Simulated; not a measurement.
# Heat capacity of ScAl from its phonons

ScAl (space group Pm3̄m, No. 221); a = 3.307 Å. The phonons behind the curve were computed with LDA by density-functional perturbation theory on 4 × 4 × 4 wavevectors, at the computed lattice constants.

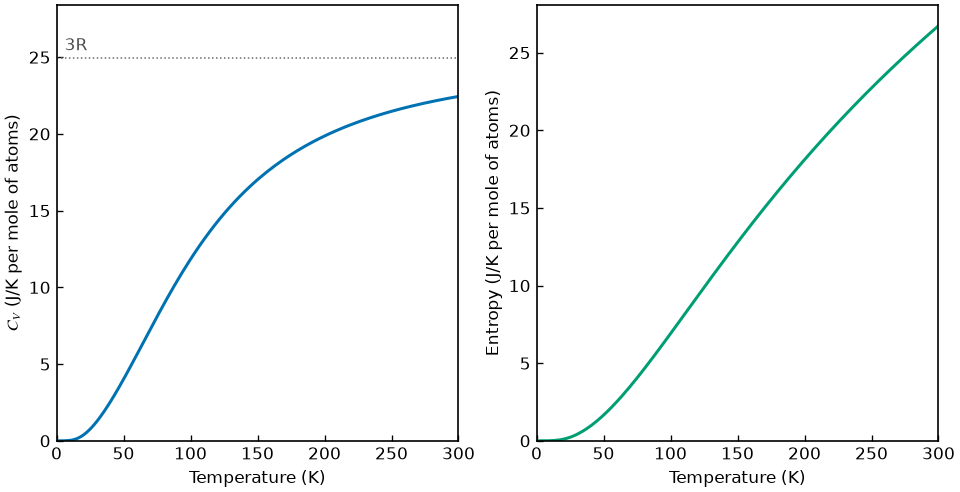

At 300 K the heat capacity is 22.4 J/K per mole of atoms, 90 % of the classical 3R = 24.9. Half of 3R is reached at 105 K. The highest phonon frequency is 356 cm⁻¹, which corresponds to 513 K: far below that temperature the stiffest modes are hardly excited. The vibrational entropy at 300 K is 26.7 J/K per mole of atoms. The calculation is harmonic and at constant volume, so a measured heat capacity at constant pressure lies somewhat higher at high temperature.

The structure is taken as given: this run doesn't tell whether it is the form that the compound takes at room conditions.

Run time: 3.8 min on 4 threads of Arm Neoverse N1, shared host (DFPT phonons, LDA, ScAl, 2 atoms, k-mesh 12×12×12, cutoff 420 eV, q-mesh 4×4×4).
